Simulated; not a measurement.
# Molecular dynamics, with input and output: SbH$_{3}$O (part 1 of 2)

The run: molecular dynamics of SbH$_{3}$O, SMILES [OH][SbH2]. Method and program: RKS revPBE-d4/def2-SVP.

The geometry comes from this level: PBE0-D4/def2-TZVP. Figures and captions count atoms from 1; the log counts them from 0 in places.

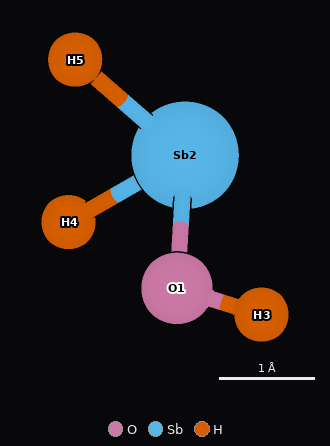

Fig. 1: The structure as given in the input (ball-and-stick view, seen at a tilt; atoms are numbered from 1 in the order of the input). Sticks mark near contacts. Bond lengths as drawn: H–O 0.96 Å, H–Sb 1.71 Å and O–Sb 1.97 Å.

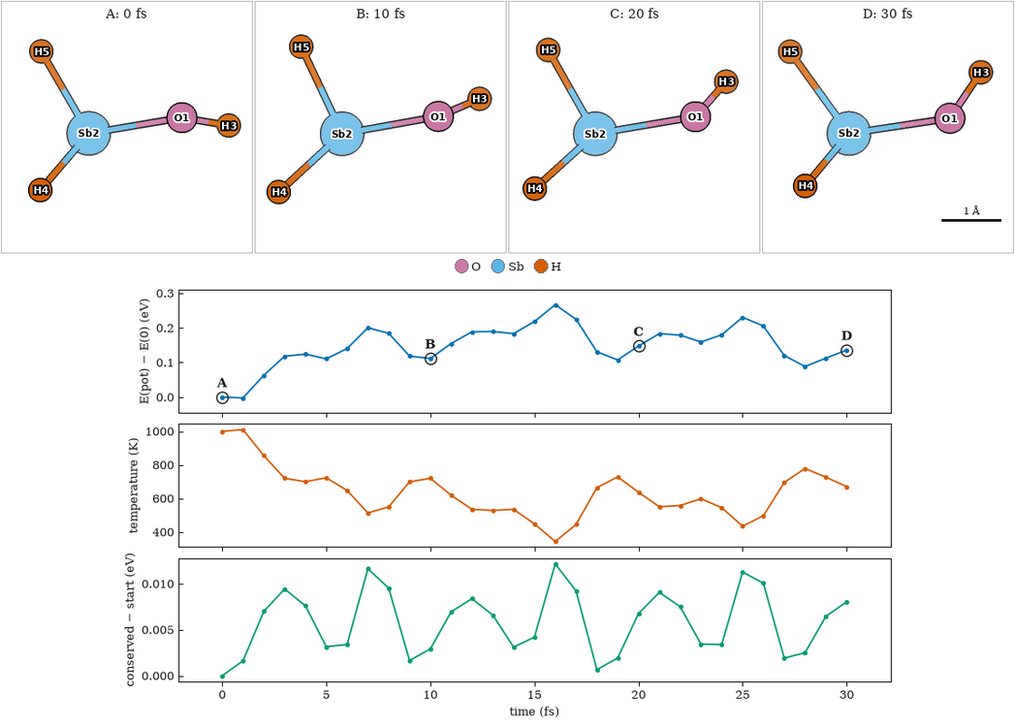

Fig. 2: Frames of the molecular dynamics (ball-and-stick, seen at a tilt) above the curves, on which the letters mark them. The trajectory kept here has 31 frames over 30 fs. The temperature starts at 1000 K, ranges from 343 to 1010 K and averages 582 K over the second half. The potential energy ends 0.136 eV above its first value. The conserved quantity stays within 0.012 eV. After an unweighted best fit of the last frame on the first, the root-mean-square displacement is 0.29 Å, and O1 has moved furthest (0.47 Å).

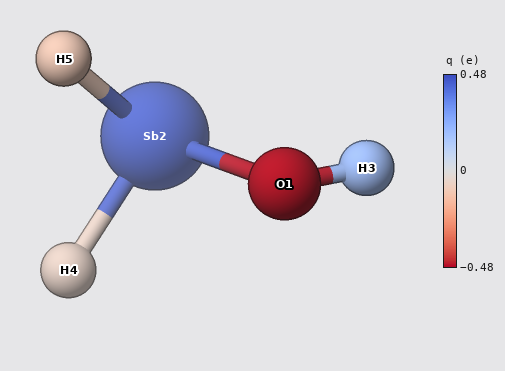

Fig. 3: Mulliken charges, as the colour of each atom (ball-and-stick view, seen at a tilt; atoms are numbered from 1 in the order of the input). By element: O −0.46, Sb +0.43 and H −0.10 to +0.18 e.

These pictures come from the run below.

### Input file
```yaml
crystal:
  periodic: [false, false, false]
  atoms:
    - {symbol: O, position_ang: [0.376495, -0.787162, 0.846016]}
    - {symbol: Sb, position_ang: [0.012647, 0.161129, -0.846505]}
    - {symbol: H, position_ang: [0.890133, -1.578498, 0.668249]}
    - {symbol: H, position_ang: [-1.642159, 0.427258, -0.491511]}
    - {symbol: H, position_ang: [0.412884, 1.703673, -0.217650]}
basis:
  gaussian: {orbitals: def2-SVP}
hamiltonian: {xc: {name: revPBE}, dispersion: d4}
md: {timestep: 1 fs, n_steps: 30, ensemble: nve, temperature: 1000, initial_velocities: maxwell_boltzmann, seed: 273}
```

Run as:
```bash
dft run in.yaml --threads 2 --pin off --events-out ev --progress --plain --max-ram 4352MiB
```

### Log
```
Functional definition: revPBE
  name "revPBE"
  cite "Zhang & Yang, Phys. Rev. Lett. 80, 890 (1998) doi:10.1103/PhysRevLett.80.890"
  cite "Perdew, Burke & Ernzerhof, Phys. Rev. Lett. 77, 3865 (1996) doi:10.1103/PhysRevLett.77.3865"
  parameter kappa = 1.245
  parameter beta = 0.06672455060314922
  exchange = pbe_x(kappa = kappa, mu = beta*pi^2/3)
  correlation = pbe_c(beta = beta)
633 factors; their error is unknown
mean field evaluation 1: about -8625.8888 eV, gradient 5.6e1 eV
mean field evaluation 2: about -8523.9153 eV, gradient 1.8e2 eV
mean field evaluation 4: about -8631.2876 eV, gradient 1.1e1 eV
mean field evaluation 8: about -8631.8451 eV, gradient 4.9e-2 eV
mean field -8631.83552542 eV, -317.2141046909 hartree, gradient 4.2e-5 eV, S^2 0.000000; 0 other end points of the search recorded, 0 dependent functions left out
the calculation of the forces begins
reference -8631.83556156 eV, -317.2141060189 hartree; 17, 17 occupied and 38, 38 virtual orbitals, 633 factors
md step     0: t =     0.00 fs  T =  1000.0 K  F+E_penalty+E_count = -8632.04290891 eV  E_kin = 0.387780 eV  conserved = -8631.65512891 eV  (23 SCF iters)
these checks for a lower state are left out or cut short: starts, cluster_reference, orbital_swaps, neighbouring_geometries, increment
633 factors; their error is unknown
mean field evaluation 16: about -8631.8248 eV, gradient 3.7e0 eV
mean field -8631.83864161 eV, -317.2142192089 hartree, gradient 1.7e-5 eV, S^2 0.000000; 0 other end points of the search recorded, 0 dependent functions left out
the calculation of the forces begins
reference -8631.83867846 eV, -317.2142205629 hartree; 17, 17 occupied and 38, 38 virtual orbitals, 633 factors
md step     1: t =     1.00 fs  T =  1010.2 K  F+E_penalty+E_count = -8632.04524233 eV  E_kin = 0.391725 eV  conserved = -8631.65351728 eV  (26 SCF iters, 5 dispersion substeps)
[... from here on the SCF iterations and repeated set-up lines of each step are left out, up to the last step ...]
md step     2: t =     2.00 fs  T =   855.1 K  F+E_penalty+E_count = -8631.97974454 eV  E_kin = 0.331609 eV  conserved = -8631.64813594 eV  (26 SCF iters, 5 dispersion substeps)
md step     3: t =     3.00 fs  T =   720.0 K  F+E_penalty+E_count = -8631.92491594 eV  E_kin = 0.279220 eV  conserved = -8631.64569606 eV  (26 SCF iters, 5 dispersion substeps)
md step     4: t =     4.00 fs  T =   699.6 K  F+E_penalty+E_count = -8631.91884153 eV  E_kin = 0.271306 eV  conserved = -8631.64753505 eV  (26 SCF iters, 5 dispersion substeps)
md step     5: t =     5.00 fs  T =   723.2 K  F+E_penalty+E_count = -8631.93241494 eV  E_kin = 0.280436 eV  conserved = -8631.65197863 eV  (26 SCF iters, 5 dispersion substeps)
md step     6: t =     6.00 fs  T =   647.5 K  F+E_penalty+E_count = -8631.90280717 eV  E_kin = 0.251069 eV  conserved = -8631.65173795 eV  (27 SCF iters, 5 dispersion substeps)
md step     7: t =     7.00 fs  T =   513.6 K  F+E_penalty+E_count = -8631.84264529 eV  E_kin = 0.199145 eV  conserved = -8631.64349997 eV  (26 SCF iters, 5 dispersion substeps)
md step     8: t =     8.00 fs  T =   549.6 K  F+E_penalty+E_count = -8631.85871802 eV  E_kin = 0.213106 eV  conserved = -8631.64561206 eV  (26 SCF iters, 5 dispersion substeps)
md step     9: t =     9.00 fs  T =   698.6 K  F+E_penalty+E_count = -8631.92438699 eV  E_kin = 0.270909 eV  conserved = -8631.65347842 eV  (26 SCF iters, 5 dispersion substeps)
md step    10: t =    10.00 fs  T =   720.1 K  F+E_penalty+E_count = -8631.93147418 eV  E_kin = 0.279259 eV  conserved = -8631.65221497 eV  (26 SCF iters, 5 dispersion substeps)
md step    11: t =    11.00 fs  T =   618.9 K  F+E_penalty+E_count = -8631.88820144 eV  E_kin = 0.240016 eV  conserved = -8631.64818574 eV  (26 SCF iters, 5 dispersion substeps)
md step    12: t =    12.00 fs  T =   534.9 K  F+E_penalty+E_count = -8631.85416930 eV  E_kin = 0.207418 eV  conserved = -8631.64675178 eV  (26 SCF iters, 5 dispersion substeps)
md step    13: t =    13.00 fs  T =   528.7 K  F+E_penalty+E_count = -8631.85356513 eV  E_kin = 0.205024 eV  conserved = -8631.64854112 eV  (26 SCF iters, 5 dispersion substeps)
md step    14: t =    14.00 fs  T =   534.9 K  F+E_penalty+E_count = -8631.85944751 eV  E_kin = 0.207432 eV  conserved = -8631.65201582 eV  (25 SCF iters, 5 dispersion substeps)
md step    15: t =    15.00 fs  T =   448.3 K  F+E_penalty+E_count = -8631.82479168 eV  E_kin = 0.173852 eV  conserved = -8631.65094011 eV  (26 SCF iters, 5 dispersion substeps)
md step    16: t =    16.00 fs  T =   343.4 K  F+E_penalty+E_count = -8631.77612317 eV  E_kin = 0.133156 eV  conserved = -8631.64296732 eV  (26 SCF iters, 5 dispersion substeps)
md step    17: t =    17.00 fs  T =   444.7 K  F+E_penalty+E_count = -8631.81835074 eV  E_kin = 0.172439 eV  conserved = -8631.64591133 eV  (25 SCF iters, 5 dispersion substeps)
md step    18: t =    18.00 fs  T =   663.8 K  F+E_penalty+E_count = -8631.91189156 eV  E_kin = 0.257418 eV  conserved = -8631.65447338 eV  (25 SCF iters, 5 dispersion substeps)
md step    19: t =    19.00 fs  T =   728.5 K  F+E_penalty+E_count = -8631.93570989 eV  E_kin = 0.282508 eV  conserved = -8631.65320171 eV  (27 SCF iters, 5 dispersion substeps)
md step    20: t =    20.00 fs  T =   636.8 K  F+E_penalty+E_count = -8631.89533215 eV  E_kin = 0.246955 eV  conserved = -8631.64837717 eV  (26 SCF iters, 5 dispersion substeps)
md step    21: t =    21.00 fs  T =   550.6 K  F+E_penalty+E_count = -8631.85958959 eV  E_kin = 0.213519 eV  conserved = -8631.64607065 eV  (26 SCF iters, 5 dispersion substeps)
md step    22: t =    22.00 fs  T =   557.6 K  F+E_penalty+E_count = -8631.86385843 eV  E_kin = 0.216236 eV  conserved = -8631.64762228 eV  (26 SCF iters, 5 dispersion substeps)
md step    23: t =    23.00 fs  T =   598.4 K  F+E_penalty+E_count = -8631.88375557 eV  E_kin = 0.232061 eV  conserved = -8631.65169442 eV  (27 SCF iters, 5 dispersion substeps)
md step    24: t =    24.00 fs  T =   544.5 K  F+E_penalty+E_count = -8631.86289009 eV  E_kin = 0.211162 eV  conserved = -8631.65172832 eV  (27 SCF iters, 5 dispersion substeps)
md step    25: t =    25.00 fs  T =   434.6 K  F+E_penalty+E_count = -8631.81238501 eV  E_kin = 0.168531 eV  conserved = -8631.64385447 eV  (26 SCF iters, 5 dispersion substeps)
md step    26: t =    26.00 fs  T =   497.0 K  F+E_penalty+E_count = -8631.83778919 eV  E_kin = 0.192711 eV  conserved = -8631.64507855 eV  (26 SCF iters, 5 dispersion substeps)
md step    27: t =    27.00 fs  T =   694.9 K  F+E_penalty+E_count = -8631.92268136 eV  E_kin = 0.269470 eV  conserved = -8631.65321147 eV  (26 SCF iters, 5 dispersion substeps)
md step    28: t =    28.00 fs  T =   778.7 K  F+E_penalty+E_count = -8631.95458407 eV  E_kin = 0.301954 eV  conserved = -8631.65262957 eV  (26 SCF iters, 5 dispersion substeps)
md step    29: t =    29.00 fs  T =   726.6 K  F+E_penalty+E_count = -8631.93044783 eV  E_kin = 0.281771 eV  conserved = -8631.64867697 eV  (26 SCF iters, 5 dispersion substeps)
these checks for a lower state are left out or cut short: starts, cluster_reference, orbital_swaps, neighbouring_geometries, increment
633 factors; their error is unknown
mean field -8631.70519473 eV, -317.2093151265 hartree, gradient 1.5e-5 eV, S^2 0.000000; 0 other end points of the search recorded, 0 dependent functions left out
the calculation of the forces begins
reference -8631.70523208 eV, -317.2093164989 hartree; 17, 17 occupied and 38, 38 virtual orbitals, 633 factors
633 factors; their error is unknown
mean field evaluation 256: about -8631.7052 eV, gradient 6.4e-2 eV
mean field -8631.70519473 eV, -317.2093151265 hartree, gradient 1.5e-5 eV, S^2 0.000000; 1 other end points of the search recorded, 0 dependent functions left out
the calculation of the forces begins
reference -8631.70523208 eV, -317.2093164989 hartree; 17, 17 occupied and 38, 38 virtual orbitals, 633 factors
md step    30: t =    30.00 fs  T =   670.3 K  F+E_penalty+E_count = -8631.90701425 eV  E_kin = 0.259912 eV  conserved = -8631.64710241 eV  (27 SCF iters, 5 dispersion substeps)
Total energy: -8631.90705160 eV, -317.2167332295 hartree
Atom 0 at     0.361799    -0.898743     0.944648 Å, force     2.312557     0.442135    -0.753354 eV/Å
Atom 1 at     0.008410     0.169112    -0.861601 Å, force     0.321328    -0.588617     0.712988 eV/Å
Atom 2 at     1.397697    -1.028390     0.975772 Å, force    -2.413268     0.251515    -0.133157 eV/Å
Atom 3 at    -1.557316     0.586193    -0.286111 Å, force    -0.210904     0.061504     0.013009 eV/Å
Atom 4 at     0.565480     1.801330    -0.472623 Å, force    -0.009713    -0.166537     0.160514 eV/Å
Dipole moment:     0.228171     0.082986    -0.320281 e Å
```

### Trajectory as extended XYZ (Å, eV, eV/Å), 31 frames, from step=0 to step=30
```
5
Properties=species:S:1:pos:R:3:forces:R:3 step=0 time_fs=0.0 energy=-8632.04291 temperature=1000.0
O     0.3765   -0.7872    0.8460   -0.1953   0.0366   1.3073
Sb    0.0126    0.1611   -0.8465    0.1114   0.0968  -1.2897
H     0.8901   -1.5785    0.6682    0.4217  -0.6317  -0.2291
H    -1.6422    0.4273   -0.4915   -0.3850   0.1150   0.0769
H     0.4129    1.7037   -0.2177    0.0473   0.3833   0.1346
5
Properties=species:S:1:pos:R:3:forces:R:3 step=1 time_fs=1.0 energy=-8632.04524 temperature=1010.2
O     0.3755   -0.7872    0.8485    0.8002  -1.4838   0.9601
Sb    0.0124    0.1609   -0.8469   -0.2213   0.3597  -1.1079
H     0.9491   -1.5869    0.6676   -0.6569   0.8871   0.0885
H    -1.6804    0.4616   -0.5136    0.1001   0.0031   0.0358
H     0.4339    1.7032   -0.1917   -0.0220   0.2339   0.0235
5
Properties=species:S:1:pos:R:3:forces:R:3 step=2 time_fs=2.0 energy=-8631.97975 temperature=855.1
O     0.3749   -0.7882    0.8516    1.4553  -2.2992   0.7294
Sb    0.0122    0.1608   -0.8473   -0.4780   0.6274  -0.9125
H     1.0017   -1.5868    0.6679   -1.3907   1.7089   0.2659
H    -1.7177    0.4959   -0.5354    0.5103  -0.1059   0.0150
H     0.4546    1.7050   -0.1656   -0.0968   0.0688  -0.0979
5
Properties=species:S:1:pos:R:3:forces:R:3 step=3 time_fs=3.0 energy=-8631.92492 temperature=720.0
O     0.3752   -0.7905    0.8551    1.6605  -2.4372   0.5960
Sb    0.0120    0.1606   -0.8478   -0.6434   0.8632  -0.7056
H     1.0411   -1.5703    0.6707   -1.6694   1.8644   0.3129
H    -1.7501    0.5292   -0.5571    0.8211  -0.2037   0.0146
H     0.4745    1.7074   -0.1404   -0.1687  -0.0867  -0.2178
5
Properties=species:S:1:pos:R:3:forces:R:3 step=4 time_fs=4.0 energy=-8631.91884 temperature=699.6
O     0.3765   -0.7943    0.8590    1.3795  -1.9981   0.5459
Sb    0.0116    0.1606   -0.8484   -0.7249   1.0450  -0.4948
H     1.0644   -1.5360    0.6764   -1.4565   1.4537   0.2443
H    -1.7747    0.5606   -0.5786    1.0329  -0.2861   0.0309
H     0.4927    1.7091   -0.1172   -0.2310  -0.2143  -0.3264
5
Properties=species:S:1:pos:R:3:forces:R:3 step=5 time_fs=5.0 energy=-8631.93241 temperature=723.2
O     0.3787   -0.7994    0.8632    0.5062  -1.0031   0.6035
Sb    0.0113    0.1606   -0.8490   -0.7371   1.1627  -0.2932
H     1.0738   -1.4878    0.6846   -0.6454   0.4958   0.0456
H    -1.7894    0.5893   -0.5998    1.1553  -0.3520   0.0601
H     0.5087    1.7086   -0.0972   -0.2791  -0.3035  -0.4161
```

The run behind this (5 atoms in its input) took 18 s of wall time on 2 threads of Arm Neoverse V1. The host was shared with other jobs. The program was a development build.
